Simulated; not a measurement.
# Atoms in SrAl₂S₄

SrAl₂S₄ (space group Fddd, No. 70); a = 12.093 Å, b = 20.306 Å and c = 20.736 Å. This is the relaxed structure, by PBEsol.

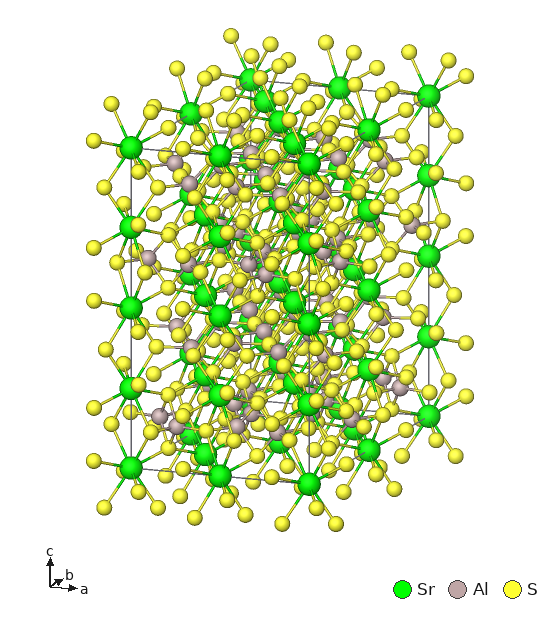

Thin lines mark the conventional cell. Atoms beyond the cell are drawn where they complete the neighbours of those inside.

Of the 32 Sr atoms in the cell, 24 have eight S neighbours, 3.07–3.09 Å away, at the corners of a square antiprism. The other 8 have eight S neighbours, 3.08 Å away. Of the 64 Al atoms in the cell, 32 have four S neighbours, 2.24–2.28 Å away, at the corners of a distorted tetrahedron. The other 32 have four S neighbours, 2.24–2.27 Å away. Each S is bound to two Al and two Sr. Taken together, the bonds run through the whole crystal in three dimensions.

With 32 formula units in a cell of 5092.2 Å³ the density is 2.82 g/cm³. The run says nothing on whether this crystal structure is the stable one.

Cost of the run (cell relaxation, PBEsol, SrAl2S4, 56 atoms, k-mesh 3×3×3, cutoff 420 eV): 4.5 min of wall time on 4 threads of Intel Xeon Platinum 8488C (Sapphire Rapids), shared host.
